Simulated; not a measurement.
# Band structure of TiSe₂

A single layer of TiSe₂ with an oblique cell, 3.2 Å from its lowest to its highest nuclei, with a = 3.493 Å and b = 6.049 Å in the plane at 30.0°. These bands were calculated with the PBE functional (a plane-wave cutoff of 420 eV and 15 × 15 × 1 k-points). Zero is the top of the valence band.

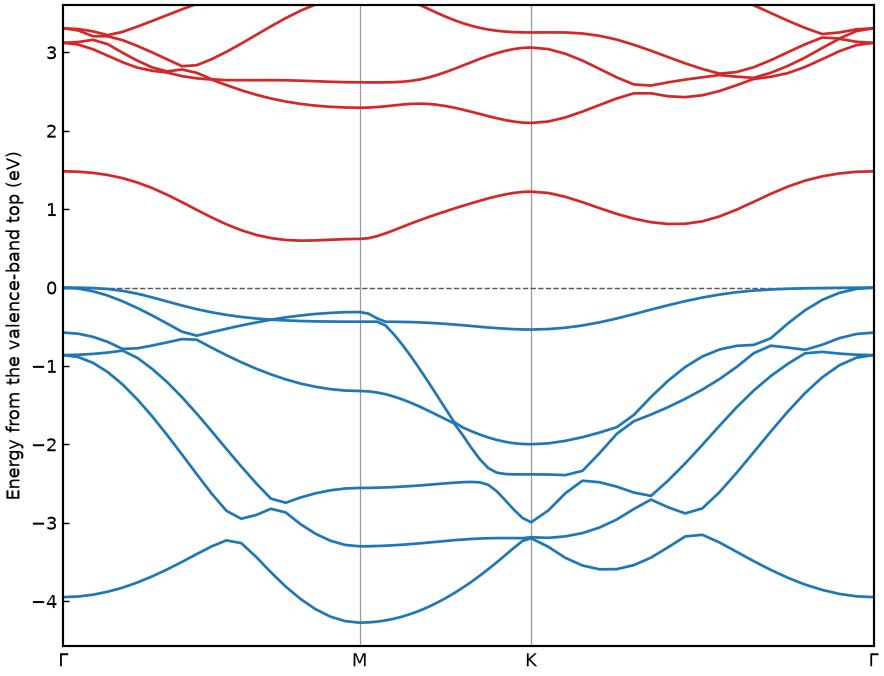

Along this path the valence-band top lies at Γ and the conduction-band bottom between M and Γ (about 20 % of the way from M). The gap between them is 0.60 eV and indirect; the smallest vertical gap is 0.93 eV, between M and Γ (about 5 % of the way from M). The uppermost set of filled bands, six in number, spans 4.3 eV on these lines. Gaps from PBE tend to fall short of measured ones, often by a third or more. The run leaves out spin–orbit coupling, which splits some of these bands by up to a few tenths of an eV.

Measured cost: 5.4 s on 4 threads of AMD EPYC 7R13 (Zen 3), shared host (SCF and bands, PBE, TiSe2, 3 atoms, k-mesh 15×15×1, cutoff 420 eV).
